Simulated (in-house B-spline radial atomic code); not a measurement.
# Sm²⁺: a fraction of an electron removed from 4f, part 2 of 2

Aim: the energy of Sm²⁺ as a fraction of an electron is removed from 4f, to see how far it bends away from a straight line.

Calculated with an in-house B-spline radial atomic code; non-relativistic TPSS, spin-polarised. Aim: the energy of Sm²⁺ as a fraction of an electron is removed from 4f, to see how far it bends away from a straight line.

### 7 0.5 electron removed from 4f

Settings of the run:

```ini
Z = 62
electrons = 59.5
configuration = [Xe] 4f5.5
hamiltonian = nr
method = tpss,tpss
spin_polarised = True
```

Result record:

```text
status: converged
iterations: 8
energy [hartree]: {"total": -10036.8426711, "kinetic": 10033.7958002, "nuclear": -23759.3016977, "coulomb": 3914.95188321, "xc": -226.288656796}
orbitals [hartree, bohr; first row names the columns]:
  - ["name", "occ", "eps", "<r>"]
  - ["1s up", 1.0, -1620.7331, 0.024467]
  - ["1s down", 1.0, -1620.7331, 0.024467]
  - ["2s up", 1.0, -256.6671, 0.10435]
  - ["2s down", 1.0, -256.66663, 0.10435]
  - ["2p up", 3.0, -243.67053, 0.088589]
  - ["2p down", 3.0, -243.67019, 0.088588]
  - ["3s up", 1.0, -56.730148, 0.27047]
  - ["3s down", 1.0, -56.660023, 0.27025]
  - ["3p up", 3.0, -51.000314, 0.26039]
  - ["3p down", 3.0, -50.933507, 0.26015]
  - ["3d up", 5.0, -40.365675, 0.23201]
  - ["3d down", 5.0, -40.312642, 0.23175]
  - ["4s up", 1.0, -11.811122, 0.61224]
  - ["4s down", 1.0, -11.643409, 0.61225]
  - ["4p up", 3.0, -9.603539, 0.62821]
  - ["4p down", 3.0, -9.4321486, 0.62832]
  - ["4d up", 5.0, -5.7016054, 0.66906]
  - ["4d down", 5.0, -5.5246538, 0.67]
  - ["5s up", 1.0, -2.1808571, 1.4696]
  - ["5s down", 1.0, -2.1019742, 1.494]
  - ["5p up", 3.0, -1.5791911, 1.6364]
  - ["5p down", 3.0, -1.5162813, 1.6693]
  - ["4f up", 5.5, -1.045555, 0.88745]
sum_r [bohr^k]: {"-1": 383.2145, "1": 34.66123, "2": 39.08229}
energy_minus_base [hartree]: 0.443260647
```

Run time: 0.23 s. Hardware: 1 thread, shared host.

### 8 0.6 electron removed from 4f

Settings of the run:

```ini
Z = 62
electrons = 59.4
configuration = [Xe] 4f5.4
hamiltonian = nr
method = tpss,tpss
spin_polarised = True
```

Result record:

```text
status: converged
iterations: 8
energy [hartree]: {"total": -10036.7348382, "kinetic": 10033.6914719, "nuclear": -23754.999197, "coulomb": 3910.77870934, "xc": -226.205822489}
orbitals [hartree, bohr; first row names the columns]:
  - ["name", "occ", "eps", "<r>"]
  - ["1s up", 1.0, -1620.8032, 0.024467]
  - ["1s down", 1.0, -1620.8031, 0.024467]
  - ["2s up", 1.0, -256.73985, 0.10435]
  - ["2s down", 1.0, -256.73937, 0.10435]
  - ["2p up", 3.0, -243.74275, 0.08859]
  - ["2p down", 3.0, -243.74241, 0.088589]
  - ["3s up", 1.0, -56.805981, 0.27047]
  - ["3s down", 1.0, -56.736477, 0.27026]
  - ["3p up", 3.0, -51.07603, 0.26039]
  - ["3p down", 3.0, -51.009814, 0.26015]
  - ["3d up", 5.0, -40.441092, 0.23202]
  - ["3d down", 5.0, -40.388525, 0.23175]
  - ["4s up", 1.0, -11.883015, 0.61209]
  - ["4s down", 1.0, -11.717096, 0.61211]
  - ["4p up", 3.0, -9.6749638, 0.62802]
  - ["4p down", 3.0, -9.5054318, 0.62814]
  - ["4d up", 5.0, -5.7719279, 0.66864]
  - ["4d down", 5.0, -5.596956, 0.66959]
  - ["5s up", 1.0, -2.2338181, 1.4656]
  - ["5s down", 1.0, -2.1564592, 1.4893]
  - ["5p up", 3.0, -1.6292425, 1.6296]
  - ["5p down", 3.0, -1.5675045, 1.6613]
  - ["4f up", 5.4, -1.1112622, 0.88123]
sum_r [bohr^k]: {"-1": 383.1451, "1": 34.48054, "2": 38.67295}
energy_minus_base [hartree]: 0.551093542
```

It took 0.23 s on 1 thread, shared host.

### 9 0.69 electron removed from 4f

Settings of the run:

```ini
Z = 62
electrons = 59.31
configuration = [Xe] 4f5.31
hamiltonian = nr
method = tpss,tpss
spin_polarised = True
```

Result record:

```text
status: converged
iterations: 8
energy [hartree]: {"total": -10036.6321336, "kinetic": 10033.5919453, "nuclear": -23751.0718193, "coulomb": 3906.97778966, "xc": -226.13004922}
orbitals [hartree, bohr; first row names the columns]:
  - ["name", "occ", "eps", "<r>"]
  - ["1s up", 1.0, -1620.8671, 0.024467]
  - ["1s down", 1.0, -1620.8671, 0.024467]
  - ["2s up", 1.0, -256.80627, 0.10435]
  - ["2s down", 1.0, -256.80579, 0.10435]
  - ["2p up", 3.0, -243.80869, 0.08859]
  - ["2p down", 3.0, -243.80835, 0.088589]
  - ["3s up", 1.0, -56.875238, 0.27047]
  - ["3s down", 1.0, -56.806311, 0.27026]
  - ["3p up", 3.0, -51.145179, 0.26039]
  - ["3p down", 3.0, -51.079515, 0.26016]
  - ["3d up", 5.0, -40.509969, 0.23202]
  - ["3d down", 5.0, -40.457837, 0.23176]
  - ["4s up", 1.0, -11.948558, 0.61196]
  - ["4s down", 1.0, -11.7843, 0.61198]
  - ["4p up", 3.0, -9.7400741, 0.62783]
  - ["4p down", 3.0, -9.57226, 0.62796]
  - ["4d up", 5.0, -5.8360205, 0.66826]
  - ["4d down", 5.0, -5.6628753, 0.66922]
  - ["5s up", 1.0, -2.281921, 1.462]
  - ["5s down", 1.0, -2.2059321, 1.4851]
  - ["5p up", 3.0, -1.6747101, 1.6235]
  - ["5p down", 3.0, -1.6140249, 1.6543]
  - ["4f up", 5.31, -1.1711885, 0.8758]
sum_r [bohr^k]: {"-1": 383.0818, "1": 34.32015, "2": 38.31372}
energy_minus_base [hartree]: 0.653798119
```

Run time: 0.23 s. Hardware: 1 thread, shared host.

### 10 0.84 electron removed from 4f

Settings of the run:

```ini
Z = 62
electrons = 59.16
configuration = [Xe] 4f5.16
hamiltonian = nr
method = tpss,tpss
spin_polarised = True
```

Result record:

```text
status: converged
iterations: 8
energy [hartree]: {"total": -10036.4488682, "kinetic": 10033.4140262, "nuclear": -23744.4127196, "coulomb": 3900.55109205, "xc": -226.001266824}
orbitals [hartree, bohr; first row names the columns]:
  - ["name", "occ", "eps", "<r>"]
  - ["1s up", 1.0, -1620.9755, 0.024467]
  - ["1s down", 1.0, -1620.9755, 0.024467]
  - ["2s up", 1.0, -256.91894, 0.10435]
  - ["2s down", 1.0, -256.91846, 0.10435]
  - ["2p up", 3.0, -243.92054, 0.088591]
  - ["2p down", 3.0, -243.92019, 0.08859]
  - ["3s up", 1.0, -56.992736, 0.27047]
  - ["3s down", 1.0, -56.924813, 0.27026]
  - ["3p up", 3.0, -51.262495, 0.26039]
  - ["3p down", 3.0, -51.197788, 0.26016]
  - ["3d up", 5.0, -40.626827, 0.23202]
  - ["3d down", 5.0, -40.575449, 0.23176]
  - ["4s up", 1.0, -12.059512, 0.61172]
  - ["4s down", 1.0, -11.898115, 0.61176]
  - ["4p up", 3.0, -9.8502826, 0.62752]
  - ["4p down", 3.0, -9.6854258, 0.62766]
  - ["4d up", 5.0, -5.9444811, 0.6676]
  - ["4d down", 5.0, -5.7744732, 0.66857]
  - ["5s up", 1.0, -2.3629881, 1.456]
  - ["5s down", 1.0, -2.2892782, 1.4782]
  - ["5p up", 3.0, -1.7513541, 1.6136]
  - ["5p down", 3.0, -1.6924195, 1.6426]
  - ["4f up", 5.16, -1.2726879, 0.86711]
sum_r [bohr^k]: {"-1": 382.9744, "1": 34.0573, "2": 37.73307}
energy_minus_base [hartree]: 0.837063572
```

Wall time 0.22 s (1 thread, shared host).

### 11 0.99 electron removed from 4f

Settings of the run:

```ini
Z = 62
electrons = 59.01
configuration = [Xe] 4f5.01
hamiltonian = nr
method = tpss,tpss
spin_polarised = True
```

Result record:

```text
status: converged
iterations: 8
energy [hartree]: {"total": -10036.2502289, "kinetic": 10033.2207965, "nuclear": -23737.6151611, "coulomb": 3894.01360848, "xc": -225.869472877}
orbitals [hartree, bohr; first row names the columns]:
  - ["name", "occ", "eps", "<r>"]
  - ["1s up", 1.0, -1621.0861, 0.024467]
  - ["1s down", 1.0, -1621.0861, 0.024467]
  - ["2s up", 1.0, -257.03401, 0.10435]
  - ["2s down", 1.0, -257.03352, 0.10435]
  - ["2p up", 3.0, -244.03474, 0.088592]
  - ["2p down", 3.0, -244.03439, 0.088591]
  - ["3s up", 1.0, -57.112759, 0.27047]
  - ["3s down", 1.0, -57.045889, 0.27027]
  - ["3p up", 3.0, -51.382333, 0.26039]
  - ["3p down", 3.0, -51.31863, 0.26016]
  - ["3d up", 5.0, -40.746199, 0.23202]
  - ["3d down", 5.0, -40.695614, 0.23177]
  - ["4s up", 1.0, -12.172544, 0.61148]
  - ["4s down", 1.0, -12.014123, 0.61152]
  - ["4p up", 3.0, -9.9625376, 0.62719]
  - ["4p down", 3.0, -9.8007539, 0.62735]
  - ["4d up", 5.0, -6.0549256, 0.66692]
  - ["4d down", 5.0, -5.8881691, 0.6679]
  - ["5s up", 1.0, -2.4451409, 1.45]
  - ["5s down", 1.0, -2.3737032, 1.4712]
  - ["5p up", 3.0, -1.8290505, 1.6037]
  - ["5p down", 3.0, -1.7718612, 1.6312]
  - ["4f up", 5.01, -1.376162, 0.8588]
sum_r [bohr^k]: {"-1": 382.8648, "1": 33.79971, "2": 37.17344}
energy_minus_base [hartree]: 1.03570281
```

Wall time 0.22 s (1 thread, shared host).

### 12 1 electron removed from 4f

Settings of the run:

```ini
Z = 62
electrons = 59.0
configuration = [Xe] 4f5
hamiltonian = nr
method = tpss,tpss
spin_polarised = True
```

Result record:

```text
status: converged
iterations: 8
energy [hartree]: {"total": -10036.2364325, "kinetic": 10033.207363, "nuclear": -23737.1571564, "coulomb": 3893.57394322, "xc": -225.860582337}
orbitals [hartree, bohr; first row names the columns]:
  - ["name", "occ", "eps", "<r>"]
  - ["1s up", 1.0, -1621.0936, 0.024467]
  - ["1s down", 1.0, -1621.0936, 0.024467]
  - ["2s up", 1.0, -257.04176, 0.10435]
  - ["2s down", 1.0, -257.04127, 0.10435]
  - ["2p up", 3.0, -244.04244, 0.088592]
  - ["2p down", 3.0, -244.04209, 0.088591]
  - ["3s up", 1.0, -57.120848, 0.27047]
  - ["3s down", 1.0, -57.05405, 0.27027]
  - ["3p up", 3.0, -51.39041, 0.26039]
  - ["3p down", 3.0, -51.326775, 0.26017]
  - ["3d up", 5.0, -40.754245, 0.23202]
  - ["3d down", 5.0, -40.703714, 0.23177]
  - ["4s up", 1.0, -12.180152, 0.61146]
  - ["4s down", 1.0, -12.021933, 0.61151]
  - ["4p up", 3.0, -9.9700923, 0.62716]
  - ["4p down", 3.0, -9.8085175, 0.62732]
  - ["4d up", 5.0, -6.0623574, 0.66687]
  - ["4d down", 5.0, -5.8958217, 0.66785]
  - ["5s up", 1.0, -2.4506555, 1.4496]
  - ["5s down", 1.0, -2.379369, 1.4707]
  - ["5p up", 3.0, -1.834267, 1.6031]
  - ["5p down", 3.0, -1.7771938, 1.6304]
  - ["4f up", 5.0, -1.3831291, 0.85826]
sum_r [bohr^k]: {"-1": 382.8574, "1": 33.78272, "2": 37.13683}
energy_minus_base [hartree]: 1.04949925
```

It took 0.22 s on 1 thread, shared host.

### 13 Energy against the fraction

What follows sums up all 2 parts.

| fraction | energy change (eV) | less the straight line (eV) | level 4f up (eV) | sum of <r²> (bohr²) |
| --- | --- | --- | --- | --- |
| 0 | 0.0000 | 0.0000 | -19.910 | 41.318 |
| 0.03 | 0.6047 | -0.2521 | -20.403 | 41.174 |
| 0.19 | 4.0819 | -1.3442 | -23.075 | 40.427 |
| 0.36 | 8.2514 | -2.0296 | -25.991 | 39.675 |
| 0.38 | 8.7747 | -2.0775 | -26.339 | 39.589 |
| 0.5 | 12.0617 | -2.2174 | -28.451 | 39.082 |
| 0.6 | 14.9960 | -2.1390 | -30.239 | 38.673 |
| 0.69 | 17.7908 | -1.9145 | -31.870 | 38.314 |
| 0.84 | 22.7777 | -1.2113 | -34.632 | 37.733 |
| 0.99 | 28.1829 | -0.0898 | -37.447 | 37.173 |
| 1 | 28.5583 | 0.0000 | -37.637 | 37.137 |

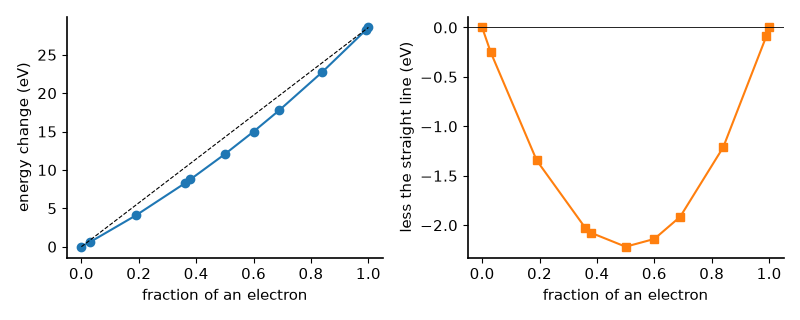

Energy against the fraction, with the straight line between the ends (left), and the difference from it (right).

From fraction 0 to 1 the energy changes by 28.558 eV. It sags under the straight line by up to 2.22 eV (at 0.5); exact theory is straight between whole electron numbers, so this convex bend is an error (delocalisation) that favours fractional charges. Slater's transition state, the slope from the orbital energy at fraction 0.5 (Janak's theorem), gives 28.451 eV for the whole step. The tabulated ionisation energy is 23.55 ± 0.08 eV (semi-empirical; NIST Atomic Spectra Database), so the whole step is off by +5.01 eV, and minus the highest level at fraction 0 (19.910 eV) by -3.64 eV. These runs leave out relativity, which matters at this nuclear charge. Open shells are averaged (over orientations, and over spins where the run is restricted), while tables refer to the lowest levels.
